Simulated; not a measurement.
# GaCO (quartet): correlated methods under varied settings at a displaced geometry (v2)

Aim: run GaCO (quartet) at one geometry under a spread of methods and options, and see what each costs and gives.

The runs use an electronic-structure code, Gaussian basis; the settings change from run to run.

29 further runs of the same task are left out: 4 for a known fault of the program, 11 that didn't finish, 14 set aside as unsound or not needed.

### Step 1. The system

The geometry is a PBE0/def2-TZVP stationary point (not a proven minimum) with its atoms shifted at random (size 0.100 Å). No spin-orbit coupling is included. The filled d shell of Ga may be among the frozen orbitals whatever the setting's name suggests; the logs give the count.

3 atoms, charge 0, spin multiplicity 4.

Atoms are counted from 1 here; the program's logs count them from 0.

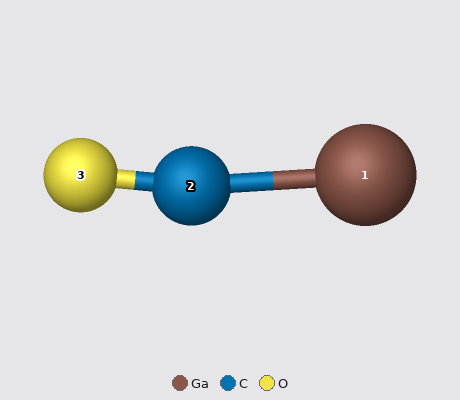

The structure; gallium brown, carbon blue, oxygen yellow; atoms are numbered from 1 in the order of the file.

### Step 2. HF/def2-SVP

File in.yaml:

```yaml
crystal:
  periodic: [false, false, false]
  atoms:
    - {symbol: Ga, position_ang: [0.084376, 0.005225, 1.608198]}
    - {symbol: C, position_ang: [-0.080498, 0.013599, -0.219609]}
    - {symbol: O, position_ang: [-0.003878, -0.018825, -1.388589]}
basis:
  gaussian: {orbitals: def2-SVP}
magnetization: {spin_polarized: false, initial_magnetization: 3}
hamiltonian: {xc: hf, pseudopotentials: {relativity: scalar}}
scf: {lower_state_search: light}
output: {forces: true, orbitals: {seedname: orbitals}}
```

Command:

```sh
dft run in.yaml --threads 1 --pin off --events-out ev --progress --plain --max-ram 2393MiB
```

The program printed:

```text
Functional definition: HF
  name "HF"
  cite "Fock, Z. Phys. 61, 126 (1930) doi:10.1007/BF01340294"
  parent pbe
  exchange = exact_x
  correlation = 0
591 factors; integrals over basis functions are off by at most 1.2e-3 eV
mean field evaluation 1: about -55797.8340 eV, gradient 2.7e1 eV
mean field evaluation 2: about -55797.8833 eV, gradient 2.7e1 eV
mean field evaluation 4: about -55800.9517 eV, gradient 3.4e0 eV
mean field evaluation 8: about -55801.2079 eV, gradient 1.4e0 eV
mean field evaluation 16: about -55714.0228 eV, gradient 1.8e2 eV
mean field evaluation 32: about -55796.0843 eV, gradient 1.2e1 eV
mean field evaluation 64: about -55801.2204 eV, gradient 2.6e-1 eV
mean field -55801.22535748 eV, -2050.6572084583 hartree, gradient 1.6e-5 eV, S^2 3.750000; 0 other end points of the search recorded, 0 dependent functions left out
the calculation of the forces begins
reference -55801.22535748 eV, -2050.6572084583 hartree; 24, 21 occupied and 36, 39 virtual orbitals, 591 factors
Total energy: -55801.22535748 eV, -2050.6572084583 hartree
Relativity: scalar
Atom 0 at     0.084376     0.005225     1.608198 Å, force    -0.138419     0.043313     1.032096 eV/Å
Atom 1 at    -0.080498     0.013599    -0.219609 Å, force     0.828567    -0.257296    -6.038642 eV/Å
Atom 2 at    -0.003878    -0.018825    -1.388589 Å, force    -0.690148     0.213983     5.006546 eV/Å
Dipole moment:     0.019479     0.001800     0.413254 e Å
```

Wall time 1.2 s (1 thread of Arm Neoverse V2, shared host).

### Step 3. BCCD(T) on UHF/cc-pVDZ

File in.yaml:

```yaml
crystal:
  periodic: [false, false, false]
  atoms:
    - {symbol: Ga, position_ang: [0.084376, 0.005225, 1.608198]}
    - {symbol: C, position_ang: [-0.080498, 0.013599, -0.219609]}
    - {symbol: O, position_ang: [-0.003878, -0.018825, -1.388589]}
basis:
  gaussian: {orbitals: cc-pVDZ}
magnetization: {spin_polarized: true, initial_magnetization: 3}
correlation: {method: bccd_t, electrons: outside_noble_gas}
scf: {lower_state_search: off}
output: {forces: true}
```

Same command.

The program printed:

```text
Functional definition: HF
  name "HF"
  cite "Fock, Z. Phys. 61, 126 (1930) doi:10.1007/BF01340294"
  parent pbe
  exchange = exact_x
  correlation = 0
these checks for a lower state are left out or cut short: starts, cluster_reference, orbital_swaps, neighbouring_geometries, increment
586 factors; integrals over basis functions are off by at most 1.3e-3 eV
mean field evaluation 1: about -55394.4598 eV, gradient 2.1e1 eV
mean field evaluation 2: about -55394.5488 eV, gradient 2.1e1 eV
mean field evaluation 4: about -55398.0853 eV, gradient 3.9e0 eV
mean field evaluation 8: about -55398.6722 eV, gradient 1.0e0 eV
mean field evaluation 16: about -55398.7177 eV, gradient 1.8e-6 eV
mean field -55398.71774728 eV, -2035.8653266128 hartree, gradient 1.7e-6 eV, S^2 3.777338; 0 other end points of the search recorded, 0 dependent functions left out
16 core orbitals not correlated, not the lowest: weight in the atoms' cores, before any rotation towards them, 0.991 or more for the frozen orbitals, at most 0.006 for the correlated occupied ones
reference -55398.71774728 eV, -2035.8653266128 hartree; 8, 5 occupied and 31, 34 virtual orbitals, 586 factors
second order -8.85472205 eV of doubles, -0.00000000 eV of singles
cycle   1  -8.62535605 eV  change    2.3e-1 eV  update   1.1e-1
cycle   2  -8.96753499 eV  change   -3.4e-1 eV  update   5.1e-2
cycle   3  -9.07899112 eV  change   -1.1e-1 eV  update   2.7e-2
cycle   4  -9.07550537 eV  change    3.5e-3 eV  update   1.2e-2
cycle   5  -9.06555732 eV  change    9.9e-3 eV  update   5.7e-3
cycle   6  -9.06675010 eV  change   -1.2e-3 eV  update   2.1e-3
cycle   7  -9.06660564 eV  change    1.4e-4 eV  update   7.8e-4
cycle   8  -9.06658968 eV  change    1.6e-5 eV  update   2.9e-4
cycle   9  -9.06662017 eV  change   -3.0e-5 eV  update   9.6e-5
cycle  10  -9.06660860 eV  change    1.2e-5 eV  update   4.3e-5
cycle  11  -9.06661031 eV  change   -1.7e-6 eV  update   2.4e-5
cycle  12  -9.06662514 eV  change   -1.5e-5 eV  update   1.3e-5
cycle  13  -9.06661896 eV  change    6.2e-6 eV  update   7.8e-6
cycle  14  -9.06662382 eV  change   -4.9e-6 eV  update   4.4e-6
cycle  15  -9.06662282 eV  change    1.0e-6 eV  update   2.3e-6
cycle  16  -9.06662248 eV  change    3.3e-7 eV  update   1.1e-6
cycle  17  -9.06662216 eV  change    3.3e-7 eV  update   4.8e-7
perturbative correction -0.44519394 eV, -0.0163605755 hartree
the calculation of the forces begins
Total energy: -55408.22956337 eV, -2036.2148794071 hartree
Atom 0 at     0.084376     0.005225     1.608198 Å, force    -0.076371     0.035951     1.422101 eV/Å
Atom 1 at    -0.080498     0.013599    -0.219609 Å, force     0.377103    -0.094201    -1.128312 eV/Å
Atom 2 at    -0.003878    -0.018825    -1.388589 Å, force    -0.300731     0.058250    -0.293788 eV/Å
Dipole moment:     0.025210    -0.001266     0.280489 e Å
Checks for a lower state left out: starts, cluster_reference, orbital_swaps, neighbouring_geometries, increment
```

Run time: 6 s. Hardware: 1 thread of Arm Neoverse V2, shared host.

From the report: ⟨S²⟩ of the determinant 3.777 (pure quartet: 3.75); correlation -9.5118 eV; largest double amplitude 0.09.

### Step 4. FCI/STO-3G

File in.yaml:

```yaml
crystal:
  periodic: [false, false, false]
  atoms:
    - {symbol: Ga, position_ang: [0.084376, 0.005225, 1.608198]}
    - {symbol: C, position_ang: [-0.080498, 0.013599, -0.219609]}
    - {symbol: O, position_ang: [-0.003878, -0.018825, -1.388589]}
basis:
  gaussian: {orbitals: STO-3G}
magnetization: {spin_polarized: false, initial_magnetization: 3}
correlation: {method: fci, electrons: outside_noble_gas}
```

Launched as before.

The program printed:

```text
Functional definition: HF
  name "HF"
  cite "Fock, Z. Phys. 61, 126 (1930) doi:10.1007/BF01340294"
  parent pbe
  exchange = exact_x
  correlation = 0
391 factors; integrals over basis functions are off by at most 5.9e-8 eV
mean field evaluation 1: about -54750.2634 eV, gradient 3.0e1 eV
mean field evaluation 2: about -54750.3204 eV, gradient 3.0e1 eV
mean field evaluation 4: about -54754.7401 eV, gradient 4.2e0 eV
mean field evaluation 8: about -54754.8318 eV, gradient 7.7e-1 eV
mean field evaluation 16: about -54754.8428 eV, gradient 2.8e-2 eV
mean field evaluation 32: about -54754.9735 eV, gradient 6.3e-7 eV
mean field evaluation 64: about -54754.9621 eV, gradient 3.0e-1 eV
mean field evaluation 96: about -54754.7628 eV, gradient 1.9e0 eV
mean field evaluation 128: about -54754.8421 eV, gradient 2.3e-2 eV
mean field evaluation 160: about -54754.9713 eV, gradient 7.8e-2 eV
mean field -54754.97353394 eV, -2012.2081631183 hartree, gradient 4.5e-6 eV, S^2 3.750000; 13 other end points of the search recorded, 0 dependent functions left out
mean field evaluation 192: about -54755.1954 eV, gradient 8.5e-3 eV
mean field evaluation 224: about -54754.7636 eV, gradient 4.4e0 eV
determinant -54754.97353394 eV, -2012.2081631183 hartree, with singles and doubles -54757.95504896 eV, -2012.3177317743 hartree
determinant -54754.84705049 eV, -2012.2035149370 hartree, with singles and doubles -54758.43065116 eV, -2012.3352098328 hartree
determinant -54754.97353394 eV, -2012.2081631183 hartree, with singles and doubles -54757.95497369 eV, -2012.3177290083 hartree
determinant -54754.84705049 eV, -2012.2035149370 hartree, with singles and doubles -54758.43026016 eV, -2012.3351954636 hartree
mean field evaluation 256: about -54754.8471 eV, gradient 5.0e-5 eV
16 core orbitals not correlated, not the lowest: weight in the atoms' cores, before any rotation towards them, 0.264 or more for the frozen orbitals, at most 1.000 for the correlated occupied ones
reference -54754.97353394 eV, -2012.2081631183 hartree; 8, 5 occupied and 4, 7 virtual orbitals, 391 factors
state -54758.09857697 eV, -2012.3230063313 hartree
16 core orbitals not correlated, not the lowest: weight in the atoms' cores, before any rotation towards them, 0.163 or more for the frozen orbitals, at most 0.993 for the correlated occupied ones
state -54758.62395052 eV, -2012.3423134532 hartree
Total energy: -54758.62395052 eV, -2012.3423134532 hartree
```

Run time: 4.9 s. Hardware: 1 thread of Arm Neoverse V2, shared host.

From the report: 196,506 determinants, symmetry A''.

### Step 5. BCCD(T) on ROHF/6-31G*

Edit in.yaml of step 4 so:

```diff
@@ -7,4 +7,6 @@
 basis:
-  gaussian: {orbitals: STO-3G}
+  gaussian: {orbitals: "6-31G*"}
 magnetization: {spin_polarized: false, initial_magnetization: 3}
-correlation: {method: fci, electrons: outside_noble_gas}
+correlation: {method: bccd_t, electrons: outside_noble_gas, diis_vectors: 2}
+scf: {lower_state_search: full}
+output: {forces: true}
```

The command is unchanged.

The program printed:

```text
Functional definition: HF
  name "HF"
  cite "Fock, Z. Phys. 61, 126 (1930) doi:10.1007/BF01340294"
  parent pbe
  exchange = exact_x
  correlation = 0
583 factors; integrals over basis functions are off by at most 6.6e-4 eV
mean field evaluation 1: about -55388.3823 eV, gradient 2.7e1 eV
mean field evaluation 2: about -55388.4089 eV, gradient 2.7e1 eV
mean field evaluation 4: about -55391.3607 eV, gradient 3.4e0 eV
mean field evaluation 8: about -55391.6346 eV, gradient 6.2e-1 eV
mean field evaluation 16: about -55388.7088 eV, gradient 3.3e1 eV
mean field evaluation 32: about -55387.7841 eV, gradient 4.5e-2 eV
mean field evaluation 64: about -55391.6387 eV, gradient 1.3e-1 eV
mean field evaluation 96: about -55390.9382 eV, gradient 6.6e0 eV
mean field evaluation 128: about -55312.4230 eV, gradient 1.7e2 eV
mean field evaluation 160: about -55391.6377 eV, gradient 5.7e-1 eV
mean field evaluation 192: about -55391.6246 eV, gradient 1.2e0 eV
mean field evaluation 224: about -55391.5934 eV, gradient 1.2e0 eV
mean field evaluation 256: about -55382.5760 eV, gradient 1.1e-2 eV
mean field evaluation 288: about -55388.8627 eV, gradient 4.7e0 eV
mean field evaluation 320: about -55389.1420 eV, gradient 1.4e-2 eV
mean field evaluation 352: about -55387.7840 eV, gradient 5.7e-2 eV
mean field evaluation 384: about -55387.7848 eV, gradient 9.0e-3 eV
mean field evaluation 416: about -55387.5434 eV, gradient 1.7e-3 eV
mean field -55391.63930582 eV, -2035.6051986874 hartree, gradient 3.5e-6 eV, S^2 3.750000; 13 other end points of the search recorded, 0 dependent functions left out
mean field evaluation 448: about -55387.5789 eV, gradient 2.1e1 eV
mean field evaluation 480: about -55386.9024 eV, gradient 1.2e1 eV
determinant -55391.63930582 eV, -2035.6051986874 hartree, with singles and doubles -55400.68651503 eV, -2035.9376774931 hartree
determinant -55389.14195697 eV, -2035.5134228099 hartree, with singles and doubles -55397.78245817 eV, -2035.8309553723 hartree
determinant -55389.05954750 eV, -2035.5103943177 hartree, with singles and doubles -55397.70393010 eV, -2035.8280695189 hartree
determinant -55387.78408877 eV, -2035.4635220736 hartree, with singles and doubles -55395.83017888 eV, -2035.7592104315 hartree
16 core orbitals not correlated, not the lowest: weight in the atoms' cores, before any rotation towards them, 0.989 or more for the frozen orbitals, at most 0.007 for the correlated occupied ones
reference -55391.63930582 eV, -2035.6051986874 hartree; 8, 5 occupied and 41, 44 virtual orbitals, 583 factors
second order -8.85595848 eV of doubles, -0.03022402 eV of singles
cycle   1  -9.00320141 eV  change    4.4e-2 eV  update   2.5e-2
cycle   2  -9.00085160 eV  change    2.3e-3 eV  update   1.1e-2
cycle   3  -9.00703251 eV  change   -6.2e-3 eV  update   3.8e-3
cycle   4  -9.00264895 eV  change    4.4e-3 eV  update   1.9e-3
cycle   5  -9.00450273 eV  change   -1.9e-3 eV  update   1.3e-3
cycle   6  -9.00470112 eV  change   -2.0e-4 eV  update   4.8e-4
cycle   7  -9.00427838 eV  change    4.2e-4 eV  update   2.5e-4
cycle   8  -9.00457476 eV  change   -3.0e-4 eV  update   1.4e-4
cycle   9  -9.00451601 eV  change    5.9e-5 eV  update   7.2e-5
cycle  10  -9.00450234 eV  change    1.4e-5 eV  update   2.9e-5
cycle  11  -9.00452709 eV  change   -2.5e-5 eV  update   1.5e-5
cycle  12  -9.00451447 eV  change    1.3e-5 eV  update   9.2e-6
cycle  13  -9.00452090 eV  change   -6.4e-6 eV  update   4.9e-6
cycle  14  -9.00452115 eV  change   -2.5e-7 eV  update   3.0e-6
cycle  15  -9.00451959 eV  change    1.6e-6 eV  update   1.4e-6
cycle  16  -9.00452086 eV  change   -1.3e-6 eV  update   9.1e-7
cycle  17  -9.00452021 eV  change    6.5e-7 eV  update   5.1e-7
perturbative correction -0.44943986 eV, -0.0165166101 hartree
the calculation of the forces begins
Total energy: -55401.09326589 eV, -2035.9526253118 hartree
Atom 0 at     0.084376     0.005225     1.608198 Å, force    -0.082580     0.034804     1.249818 eV/Å
Atom 1 at    -0.080498     0.013599    -0.219609 Å, force     0.353841    -0.083729    -0.728993 eV/Å
Atom 2 at    -0.003878    -0.018825    -1.388589 Å, force    -0.271261     0.048926    -0.520825 eV/Å
Dipole moment:     0.024369    -0.001186     0.273846 e Å
```

Run time: 18 s. Hardware: 1 thread of Arm Neoverse V2, shared host; peak memory 0.32 GiB.

From the report: correlation -9.4540 eV; largest double amplitude 0.08.

### Step 6. The runs in one table

| level | correlated | functions | energy (eV) | time |
| --- | --- | --- | --- | --- |
| HF/def2-SVP (relativity set) |  | 60 | -55801.2254 | 1.2 s |
| BCCD(T) on UHF/cc-pVDZ | outside noble gas | 55 | -55408.2296 | 6 s |
| FCI/STO-3G | outside noble gas | 28 | -54758.6240 | 4.9 s |
| BCCD(T) on ROHF/6-31G* | outside noble gas | 65 | -55401.0933 | 18 s |

### Step 7. What came out

| quantity | value |
| --- | --- |
| runs | 4 |
| quickest | HF/def2-SVP (relativity set), 1.2 s |
| slowest | BCCD(T) on ROHF/6-31G*, 18 s |

**Reading.** Total energies in different bases, with other cores or another treatment of relativity can't be set against each other. BCCD(T) on ROHF/6-31G* took 15 times as long as HF/def2-SVP (relativity set); the jobs differ in more than the method.
